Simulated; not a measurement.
# NO (quartet): PBE, BLYP, r2SCAN, B97M-V, PBE0, B3LYP over vertical spin and charge gaps, def2-QZVPP

Aim: run NO (quartet) with these functionals over vertical spin and charge gaps, and hold them against the top wave-function level at the same points.

The runs use an electronic-structure code, Gaussian basis; def2-QZVPP, all electrons in the functionals.

The runs, in order: PBE, BLYP, r2SCAN, B97M-V, PBE0, B3LYP, at charge 0, quartet; charge 0, doublet; charge 0, sextet; charge 1, triplet; charge 1, quintet.

## Step 1: What is computed

The geometry is a PBE0/def2-TZVP stationary point (not a proven minimum).

2 atoms, charge 0, spin multiplicity 4.

Atoms are counted from 1 here; the program's logs count them from 0.

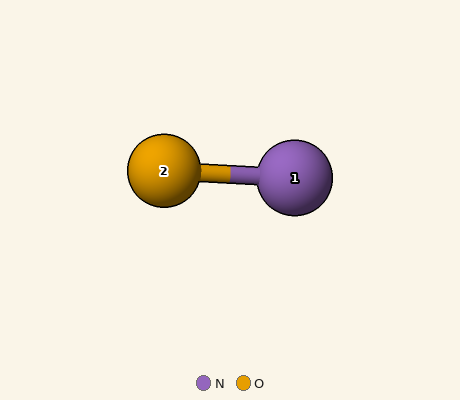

The structure; nitrogen purple, oxygen amber; atoms are numbered from 1 in the order of the file.

No dispersion term is added; B97M-V holds VV10 nonlocal correlation. B3LYP takes the VWN-RPA correlation.

The geometry shown and the zero of energy belong to the point charge 0, quartet. The yardstick, UCCSD(T), and other wave-function levels (R restricted, U unrestricted, valence and pair active spaces) come from earlier runs.

## Step 2: PBE, charge 0, quartet

in.yaml

```yaml
crystal:
  periodic: [false, false, false]
  atoms:
    - {symbol: N, position_ang: [0.000000, 0.000000, 0.000000]}
    - {symbol: O, position_ang: [0.000000, 0.000000, 1.402844]}
basis:
  gaussian: {orbitals: "def2-QZVPP.json"}
magnetization: {spin_polarized: true, initial_magnetization: 3}
hamiltonian: {xc: {name: PBE}}
output: {orbitals: {seedname: orbitals}}
```

Run with:

```
$ dft run in.yaml --threads 1 --pin off --events-out ev --progress --plain --max-ram 2393MiB
```

Log (excerpt; [...] marks lines left out):

```text
Functional definition: PBE
  name "PBE"
  cite "Perdew, Burke & Ernzerhof, Phys. Rev. Lett. 77, 3865 (1996) doi:10.1103/PhysRevLett.77.3865"
  parent pbe
[...]
349 factors; their error is unknown
[...]
mean field -3527.87963149 eV, -129.6471851744 hartree, gradient 9.4e-6 eV, S^2 3.757780; 6 other end points of the search recorded, 0 dependent functions left out
reference -3527.87965716 eV, -129.6471861180 hartree; 9, 6 occupied and 105, 108 virtual orbitals, 349 factors
Total energy: -3527.87965716 eV, -129.6471861180 hartree
```

Wall time 1.8 s (1 thread of Intel Xeon 6975P-C, shared host).

From the report: ⟨S²⟩ of the determinant 3.758 (pure quartet: 3.75).

## Step 3: PBE, charge 0, doublet

Changes to in.yaml since step 2:

```diff
@@ -7,3 +7,3 @@
   gaussian: {orbitals: "def2-QZVPP.json"}
-magnetization: {spin_polarized: true, initial_magnetization: 3}
+magnetization: {spin_polarized: true, initial_magnetization: 1}
 hamiltonian: {xc: {name: PBE}}
```

The command is unchanged.

Log (excerpt; [...] marks lines left out):

```text
Functional definition: PBE
  name "PBE"
  cite "Perdew, Burke & Ernzerhof, Phys. Rev. Lett. 77, 3865 (1996) doi:10.1103/PhysRevLett.77.3865"
  parent pbe
[...]
349 factors; their error is unknown
[...]
mean field -3530.97123145 eV, -129.7607993776 hartree, gradient 1.4e-5 eV, S^2 0.755555; 3 other end points of the search recorded, 0 dependent functions left out
reference -3530.97125452 eV, -129.7608002255 hartree; 8, 7 occupied and 106, 107 virtual orbitals, 349 factors
Total energy: -3530.97125452 eV, -129.7608002255 hartree
```

Run time: 0.99 s. Hardware: 1 thread of Intel Xeon 6975P-C, shared host.

From the report: ⟨S²⟩ of the determinant 0.756 (pure doublet: 0.75).

From charge 0, quartet: -298.3 kJ/mol.

## Step 4: PBE, charge 0, sextet

Changes to in.yaml since step 3:

```diff
@@ -7,3 +7,3 @@
   gaussian: {orbitals: "def2-QZVPP.json"}
-magnetization: {spin_polarized: true, initial_magnetization: 1}
+magnetization: {spin_polarized: true, initial_magnetization: 5}
 hamiltonian: {xc: {name: PBE}}
```

Launched as before.

Log (excerpt; [...] marks lines left out):

```text
Functional definition: PBE
  name "PBE"
  cite "Perdew, Burke & Ernzerhof, Phys. Rev. Lett. 77, 3865 (1996) doi:10.1103/PhysRevLett.77.3865"
  parent pbe
[...]
349 factors; their error is unknown
[...]
a density is far from that of the atoms, so the factors are made again for it
743 factors; integrals over basis functions are off by at most 1.1e-3 eV
mean field -3518.54764464 eV, -129.3042409832 hartree, gradient 1.4e-5 eV, S^2 8.755287; 0 other end points of the search recorded, 0 dependent functions left out
reference -3518.54767141 eV, -129.3042419669 hartree; 10, 5 occupied and 104, 109 virtual orbitals, 743 factors
Total energy: -3518.54767141 eV, -129.3042419669 hartree
```

It took 3.9 s on 1 thread of Intel Xeon 6975P-C, shared host.

From the report: ⟨S²⟩ of the determinant 8.755 (pure sextet: 8.75).

From charge 0, quartet: +900.4 kJ/mol.

## Step 5: PBE, charge 1, triplet

Changes to in.yaml since step 4:

```diff
@@ -7,3 +7,4 @@
   gaussian: {orbitals: "def2-QZVPP.json"}
-magnetization: {spin_polarized: true, initial_magnetization: 5}
+total_charge: 1
+magnetization: {spin_polarized: true, initial_magnetization: 2}
 hamiltonian: {xc: {name: PBE}}
```

Launched as before.

Log (excerpt; [...] marks lines left out):

```text
Functional definition: PBE
  name "PBE"
  cite "Perdew, Burke & Ernzerhof, Phys. Rev. Lett. 77, 3865 (1996) doi:10.1103/PhysRevLett.77.3865"
  parent pbe
[...]
349 factors; their error is unknown
[...]
mean field -3516.27040167 eV, -129.2205538477 hartree, gradient 7.2e-6 eV, S^2 2.005118; 7 other end points of the search recorded, 0 dependent functions left out
reference -3516.27042316 eV, -129.2205546373 hartree; 8, 6 occupied and 106, 108 virtual orbitals, 349 factors
Total energy: -3516.27042316 eV, -129.2205546373 hartree
```

Run time: 2.8 s. Hardware: 1 thread of Intel Xeon 6975P-C, shared host.

From the report: ⟨S²⟩ of the determinant 2.005 (pure triplet: 2.00).

From charge 0, quartet: +1120.1 kJ/mol.

## Step 6: PBE, charge 1, quintet

Changes to in.yaml since step 5:

```diff
@@ -8,3 +8,3 @@
 total_charge: 1
-magnetization: {spin_polarized: true, initial_magnetization: 2}
+magnetization: {spin_polarized: true, initial_magnetization: 4}
 hamiltonian: {xc: {name: PBE}}
```

Same command.

Log (excerpt; [...] marks lines left out):

```text
Functional definition: PBE
  name "PBE"
  cite "Perdew, Burke & Ernzerhof, Phys. Rev. Lett. 77, 3865 (1996) doi:10.1103/PhysRevLett.77.3865"
  parent pbe
[...]
349 factors; their error is unknown
[...]
mean field -3513.01769122 eV, -129.1010189434 hartree, gradient 8.8e-6 eV, S^2 6.006429; 11 other end points of the search recorded, 0 dependent functions left out
reference -3513.01771587 eV, -129.1010198493 hartree; 9, 5 occupied and 105, 109 virtual orbitals, 349 factors
Total energy: -3513.01771587 eV, -129.1010198493 hartree
```

It took 2.6 s on 1 thread of Intel Xeon 6975P-C, shared host.

From the report: ⟨S²⟩ of the determinant 6.006 (pure quintet: 6.00).

From charge 0, quartet: +1434.0 kJ/mol.

## Step 7: BLYP, charge 0, quartet

in.yaml

```yaml
crystal:
  periodic: [false, false, false]
  atoms:
    - {symbol: N, position_ang: [0.000000, 0.000000, 0.000000]}
    - {symbol: O, position_ang: [0.000000, 0.000000, 1.402844]}
basis:
  gaussian: {orbitals: "def2-QZVPP.json"}
magnetization: {spin_polarized: true, initial_magnetization: 3}
hamiltonian: {xc: {name: BLYP}}
```

The command is unchanged.

Log (excerpt; [...] marks lines left out):

```text
Functional definition: BLYP
  name "BLYP"
  cite "Becke, Phys. Rev. A 38, 3098 (1988) doi:10.1103/PhysRevA.38.3098"
  cite "Lee, Yang & Parr, Phys. Rev. B 37, 785 (1988) doi:10.1103/PhysRevB.37.785"
[...]
349 factors; their error is unknown
[...]
mean field -3531.34287636 eV, -129.7744570762 hartree, gradient 1.2e-5 eV, S^2 3.757704; 6 other end points of the search recorded, 0 dependent functions left out
reference -3531.34309827 eV, -129.7744652311 hartree; 9, 6 occupied and 105, 108 virtual orbitals, 349 factors
Total energy: -3531.34309827 eV, -129.7744652311 hartree
```

Wall time 3.6 s (1 thread of Intel Xeon 6975P-C, shared host).

From the report: ⟨S²⟩ of the determinant 3.758 (pure quartet: 3.75).

## Step 8: BLYP, charge 0, doublet

Changes to in.yaml since step 7:

```diff
@@ -7,3 +7,3 @@
   gaussian: {orbitals: "def2-QZVPP.json"}
-magnetization: {spin_polarized: true, initial_magnetization: 3}
+magnetization: {spin_polarized: true, initial_magnetization: 1}
 hamiltonian: {xc: {name: BLYP}}
```

Launched as before.

Log (excerpt; [...] marks lines left out):

```text
Functional definition: BLYP
  name "BLYP"
  cite "Becke, Phys. Rev. A 38, 3098 (1988) doi:10.1103/PhysRevA.38.3098"
  cite "Lee, Yang & Parr, Phys. Rev. B 37, 785 (1988) doi:10.1103/PhysRevB.37.785"
[...]
349 factors; their error is unknown
[...]
mean field -3534.48038992 eV, -129.8897585727 hartree, gradient 1.9e-5 eV, S^2 0.755194; 3 other end points of the search recorded, 0 dependent functions left out
reference -3534.48060305 eV, -129.8897664051 hartree; 8, 7 occupied and 106, 107 virtual orbitals, 349 factors
Total energy: -3534.48060305 eV, -129.8897664051 hartree
```

Wall time 1.1 s (1 thread of Intel Xeon 6975P-C, shared host).

From the report: ⟨S²⟩ of the determinant 0.755 (pure doublet: 0.75).

From charge 0, quartet: -302.7 kJ/mol.

## Step 9: BLYP, charge 0, sextet

Changes to in.yaml since step 8:

```diff
@@ -7,3 +7,3 @@
   gaussian: {orbitals: "def2-QZVPP.json"}
-magnetization: {spin_polarized: true, initial_magnetization: 1}
+magnetization: {spin_polarized: true, initial_magnetization: 5}
 hamiltonian: {xc: {name: BLYP}}
```

Launched as before.

Log (excerpt; [...] marks lines left out):

```text
Functional definition: BLYP
  name "BLYP"
  cite "Becke, Phys. Rev. A 38, 3098 (1988) doi:10.1103/PhysRevA.38.3098"
  cite "Lee, Yang & Parr, Phys. Rev. B 37, 785 (1988) doi:10.1103/PhysRevB.37.785"
[...]
349 factors; their error is unknown
[...]
a density is far from that of the atoms, so the factors are made again for it
745 factors; integrals over basis functions are off by at most 1.1e-3 eV
mean field -3521.91861571 eV, -129.4281218851 hartree, gradient 1.2e-5 eV, S^2 8.755868; 0 other end points of the search recorded, 0 dependent functions left out
reference -3521.91883732 eV, -129.4281300291 hartree; 10, 5 occupied and 104, 109 virtual orbitals, 745 factors
Total energy: -3521.91883732 eV, -129.4281300291 hartree
```

Run time: 3.9 s. Hardware: 1 thread of Intel Xeon 6975P-C, shared host.

From the report: ⟨S²⟩ of the determinant 8.756 (pure sextet: 8.75).

From charge 0, quartet: +909.3 kJ/mol.

## Step 10: BLYP, charge 1, triplet

Changes to in.yaml since step 9:

```diff
@@ -7,3 +7,4 @@
   gaussian: {orbitals: "def2-QZVPP.json"}
-magnetization: {spin_polarized: true, initial_magnetization: 5}
+total_charge: 1
+magnetization: {spin_polarized: true, initial_magnetization: 2}
 hamiltonian: {xc: {name: BLYP}}
```

The command is unchanged.

Log (excerpt; [...] marks lines left out):

```text
Functional definition: BLYP
  name "BLYP"
  cite "Becke, Phys. Rev. A 38, 3098 (1988) doi:10.1103/PhysRevA.38.3098"
  cite "Lee, Yang & Parr, Phys. Rev. B 37, 785 (1988) doi:10.1103/PhysRevB.37.785"
[...]
349 factors; their error is unknown
[...]
mean field -3519.80618691 eV, -129.3504915585 hartree, gradient 9.3e-6 eV, S^2 2.004964; 8 other end points of the search recorded, 0 dependent functions left out
reference -3519.80637249 eV, -129.3504983786 hartree; 8, 6 occupied and 106, 108 virtual orbitals, 349 factors
Total energy: -3519.80637249 eV, -129.3504983786 hartree
```

It took 2.9 s on 1 thread of Intel Xeon 6975P-C, shared host.

From the report: ⟨S²⟩ of the determinant 2.005 (pure triplet: 2.00).

From charge 0, quartet: +1113.1 kJ/mol.

## Step 11: BLYP, charge 1, quintet

Changes to in.yaml since step 10:

```diff
@@ -8,3 +8,3 @@
 total_charge: 1
-magnetization: {spin_polarized: true, initial_magnetization: 2}
+magnetization: {spin_polarized: true, initial_magnetization: 4}
 hamiltonian: {xc: {name: BLYP}}
```

The command is unchanged.

Log (excerpt; [...] marks lines left out):

```text
Functional definition: BLYP
  name "BLYP"
  cite "Becke, Phys. Rev. A 38, 3098 (1988) doi:10.1103/PhysRevA.38.3098"
  cite "Lee, Yang & Parr, Phys. Rev. B 37, 785 (1988) doi:10.1103/PhysRevB.37.785"
[...]
349 factors; their error is unknown
[...]
mean field -3516.48052384 eV, -129.2282756950 hartree, gradient 1.9e-5 eV, S^2 6.005620; 10 other end points of the search recorded, 0 dependent functions left out
reference -3516.48071763 eV, -129.2282828166 hartree; 9, 5 occupied and 105, 109 virtual orbitals, 349 factors
Total energy: -3516.48071763 eV, -129.2282828166 hartree
```

It took 2.5 s on 1 thread of Intel Xeon 6975P-C, shared host.

From the report: ⟨S²⟩ of the determinant 6.006 (pure quintet: 6.00).

From charge 0, quartet: +1434.0 kJ/mol.

## Step 12: r2SCAN, charge 0, quartet

in.yaml

```yaml
crystal:
  periodic: [false, false, false]
  atoms:
    - {symbol: N, position_ang: [0.000000, 0.000000, 0.000000]}
    - {symbol: O, position_ang: [0.000000, 0.000000, 1.402844]}
basis:
  gaussian: {orbitals: "def2-QZVPP.json"}
magnetization: {spin_polarized: true, initial_magnetization: 3}
hamiltonian: {xc: {name: r2SCAN}}
```

The command is unchanged.

Log (excerpt; [...] marks lines left out):

```text
Functional definition: r2SCAN
  name "r2SCAN"
  cite "Furness, Kaplan, Ning, Perdew & Sun, J. Phys. Chem. Lett. 11, 8208 (2020) doi:10.1021/acs.jpclett.0c02405"
  cite "Furness, Kaplan, Ning, Perdew & Sun, J. Phys. Chem. Lett. 11, 9248 (2020) doi:10.1021/acs.jpclett.0c03077"
  parent r2scan
[...]
349 factors; their error is unknown
[...]
mean field -3530.07223885 eV, -129.7277620089 hartree, gradient 6.5e-5 eV, S^2 3.766283; 2 other end points of the search recorded, 0 dependent functions left out
reference -3530.07224666 eV, -129.7277622960 hartree; 9, 6 occupied and 105, 108 virtual orbitals, 349 factors
Total energy: -3530.07224666 eV, -129.7277622960 hartree
```

Wall time 3.1 s (1 thread of Intel Xeon 6975P-C, shared host).

From the report: ⟨S²⟩ of the determinant 3.766 (pure quartet: 3.75).

## Step 13: r2SCAN, charge 0, doublet

Changes to in.yaml since step 12:

```diff
@@ -7,3 +7,3 @@
   gaussian: {orbitals: "def2-QZVPP.json"}
-magnetization: {spin_polarized: true, initial_magnetization: 3}
+magnetization: {spin_polarized: true, initial_magnetization: 1}
 hamiltonian: {xc: {name: r2SCAN}}
```

The command is unchanged.

Log (excerpt; [...] marks lines left out):

```text
Functional definition: r2SCAN
  name "r2SCAN"
  cite "Furness, Kaplan, Ning, Perdew & Sun, J. Phys. Chem. Lett. 11, 8208 (2020) doi:10.1021/acs.jpclett.0c02405"
  cite "Furness, Kaplan, Ning, Perdew & Sun, J. Phys. Chem. Lett. 11, 9248 (2020) doi:10.1021/acs.jpclett.0c03077"
  parent r2scan
[...]
349 factors; their error is unknown
[...]
mean field -3532.50620040 eV, -129.8172084460 hartree, gradient 1.6e-5 eV, S^2 0.793288; 5 other end points of the search recorded, 0 dependent functions left out
reference -3532.50620771 eV, -129.8172087145 hartree; 8, 7 occupied and 106, 107 virtual orbitals, 349 factors
Total energy: -3532.50620771 eV, -129.8172087145 hartree
```

It took 3.2 s on 1 thread of Intel Xeon 6975P-C, shared host.

From the report: ⟨S²⟩ of the determinant 0.793 (pure doublet: 0.75).

From charge 0, quartet: -234.8 kJ/mol.

## Step 14: r2SCAN, charge 0, sextet

Changes to in.yaml since step 13:

```diff
@@ -7,3 +7,3 @@
   gaussian: {orbitals: "def2-QZVPP.json"}
-magnetization: {spin_polarized: true, initial_magnetization: 1}
+magnetization: {spin_polarized: true, initial_magnetization: 5}
 hamiltonian: {xc: {name: r2SCAN}}
```

Same command.

Log (excerpt; [...] marks lines left out):

```text
Functional definition: r2SCAN
  name "r2SCAN"
  cite "Furness, Kaplan, Ning, Perdew & Sun, J. Phys. Chem. Lett. 11, 8208 (2020) doi:10.1021/acs.jpclett.0c02405"
  cite "Furness, Kaplan, Ning, Perdew & Sun, J. Phys. Chem. Lett. 11, 9248 (2020) doi:10.1021/acs.jpclett.0c03077"
  parent r2scan
[...]
349 factors; their error is unknown
[...]
mean field -3520.96297045 eV, -129.3930025695 hartree, gradient 1.8e-6 eV, S^2 8.763334; 7 other end points of the search recorded, 0 dependent functions left out
reference -3520.96297904 eV, -129.3930028854 hartree; 10, 5 occupied and 104, 109 virtual orbitals, 349 factors
Total energy: -3520.96297904 eV, -129.3930028854 hartree
```

It took 8.5 s on 1 thread of Intel Xeon 6975P-C, shared host.

From the report: ⟨S²⟩ of the determinant 8.763 (pure sextet: 8.75).

From charge 0, quartet: +878.9 kJ/mol.

## Step 15: r2SCAN, charge 1, triplet

Changes to in.yaml since step 14:

```diff
@@ -7,3 +7,4 @@
   gaussian: {orbitals: "def2-QZVPP.json"}
-magnetization: {spin_polarized: true, initial_magnetization: 5}
+total_charge: 1
+magnetization: {spin_polarized: true, initial_magnetization: 2}
 hamiltonian: {xc: {name: r2SCAN}}
```

Same command.

Log (excerpt; [...] marks lines left out):

```text
Functional definition: r2SCAN
  name "r2SCAN"
  cite "Furness, Kaplan, Ning, Perdew & Sun, J. Phys. Chem. Lett. 11, 8208 (2020) doi:10.1021/acs.jpclett.0c02405"
  cite "Furness, Kaplan, Ning, Perdew & Sun, J. Phys. Chem. Lett. 11, 9248 (2020) doi:10.1021/acs.jpclett.0c03077"
  parent r2scan
[...]
349 factors; their error is unknown
[...]
mean field -3518.14411884 eV, -129.2894116838 hartree, gradient 2.7e-5 eV, S^2 2.027992; 7 other end points of the search recorded, 0 dependent functions left out
reference -3518.14412538 eV, -129.2894119239 hartree; 8, 6 occupied and 106, 108 virtual orbitals, 349 factors
Total energy: -3518.14412538 eV, -129.2894119239 hartree
```

Wall time 7 s (1 thread of Intel Xeon 6975P-C, shared host).

From the report: ⟨S²⟩ of the determinant 2.028 (pure triplet: 2.00).

From charge 0, quartet: +1150.9 kJ/mol.

## Step 16: r2SCAN, charge 1, quintet

Changes to in.yaml since step 15:

```diff
@@ -8,3 +8,3 @@
 total_charge: 1
-magnetization: {spin_polarized: true, initial_magnetization: 2}
+magnetization: {spin_polarized: true, initial_magnetization: 4}
 hamiltonian: {xc: {name: r2SCAN}}
```

Same command.

Log (excerpt; [...] marks lines left out):

```text
Functional definition: r2SCAN
  name "r2SCAN"
  cite "Furness, Kaplan, Ning, Perdew & Sun, J. Phys. Chem. Lett. 11, 8208 (2020) doi:10.1021/acs.jpclett.0c02405"
  cite "Furness, Kaplan, Ning, Perdew & Sun, J. Phys. Chem. Lett. 11, 9248 (2020) doi:10.1021/acs.jpclett.0c03077"
  parent r2scan
[...]
349 factors; their error is unknown
[...]
mean field -3515.41728335 eV, -129.1892023276 hartree, gradient 4.9e-6 eV, S^2 6.024012; 4 other end points of the search recorded, 0 dependent functions left out
reference -3515.41729067 eV, -129.1892025966 hartree; 9, 5 occupied and 105, 109 virtual orbitals, 349 factors
Total energy: -3515.41729067 eV, -129.1892025966 hartree
```

Run time: 3.8 s. Hardware: 1 thread of Intel Xeon 6975P-C, shared host.

From the report: ⟨S²⟩ of the determinant 6.024 (pure quintet: 6.00).

From charge 0, quartet: +1414.0 kJ/mol.

## Step 17: B97M-V, charge 0, quartet

in.yaml

```yaml
crystal:
  periodic: [false, false, false]
  atoms:
    - {symbol: N, position_ang: [0.000000, 0.000000, 0.000000]}
    - {symbol: O, position_ang: [0.000000, 0.000000, 1.402844]}
basis:
  gaussian: {orbitals: "def2-QZVPP.json"}
magnetization: {spin_polarized: true, initial_magnetization: 3}
hamiltonian: {xc: {name: B97M-V}}
```

The command is unchanged.

Log (excerpt; [...] marks lines left out):

```text
Functional definition: B97M-V
  name "B97M-V"
  cite "Mardirossian & Head-Gordon, J. Chem. Phys. 142, 074111 (2015) doi:10.1063/1.4907719"
  cite "Becke, J. Chem. Phys. 107, 8554 (1997) doi:10.1063/1.475007"
  cite "Vydrov & Van Voorhis, J. Chem. Phys. 133, 244103 (2010) doi:10.1063/1.3521275"
  # Of w^i u^j: cxij and so on, Table III.
[...]
  gx(w, u) = cx00 + cx01*u + cx02*u^2 + (cx10 + cx11*u)*w
[...]
  gos(w, u) = cos00 + cos01*u + cos03*u^3 + cos10*w + cos32*w^3*u^2
[...]
      + integral(e_c_pw_mod_opposite_spin*gos(b97_w_opposite, b97_u_opposite)) + vv10(b, c)
349 factors; their error is unknown
[...]
mean field -3530.70688832 eV, -129.7510849466 hartree, gradient 2.4e-5 eV, S^2 3.765332; 1 other end points of the search recorded, 0 dependent functions left out
reference -3530.70692419 eV, -129.7510862647 hartree; 9, 6 occupied and 105, 108 virtual orbitals, 349 factors
Total energy: -3530.70692419 eV, -129.7510862647 hartree
```

It took 2.4 s on 1 thread of Intel Xeon 6975P-C, shared host.

From the report: ⟨S²⟩ of the determinant 3.765 (pure quartet: 3.75).

## Step 18: B97M-V, charge 0, doublet

Changes to in.yaml since step 17:

```diff
@@ -7,3 +7,3 @@
   gaussian: {orbitals: "def2-QZVPP.json"}
-magnetization: {spin_polarized: true, initial_magnetization: 3}
+magnetization: {spin_polarized: true, initial_magnetization: 1}
 hamiltonian: {xc: {name: B97M-V}}
```

Launched as before.

Log (excerpt; [...] marks lines left out):

```text
Functional definition: B97M-V
  name "B97M-V"
  cite "Mardirossian & Head-Gordon, J. Chem. Phys. 142, 074111 (2015) doi:10.1063/1.4907719"
  cite "Becke, J. Chem. Phys. 107, 8554 (1997) doi:10.1063/1.475007"
  cite "Vydrov & Van Voorhis, J. Chem. Phys. 133, 244103 (2010) doi:10.1063/1.3521275"
  # Of w^i u^j: cxij and so on, Table III.
[...]
  gx(w, u) = cx00 + cx01*u + cx02*u^2 + (cx10 + cx11*u)*w
[...]
  gos(w, u) = cos00 + cos01*u + cos03*u^3 + cos10*w + cos32*w^3*u^2
[...]
      + integral(e_c_pw_mod_opposite_spin*gos(b97_w_opposite, b97_u_opposite)) + vv10(b, c)
349 factors; their error is unknown
[...]
mean field -3533.15016994 eV, -129.8408738900 hartree, gradient 1.4e-5 eV, S^2 0.803913; 6 other end points of the search recorded, 0 dependent functions left out
reference -3533.15020335 eV, -129.8408751179 hartree; 8, 7 occupied and 106, 107 virtual orbitals, 349 factors
Total energy: -3533.15020335 eV, -129.8408751179 hartree
```

It took 6 s on 1 thread of Intel Xeon 6975P-C, shared host.

From the report: ⟨S²⟩ of the determinant 0.804 (pure doublet: 0.75).

From charge 0, quartet: -235.7 kJ/mol.

[end of part 1 of 2]
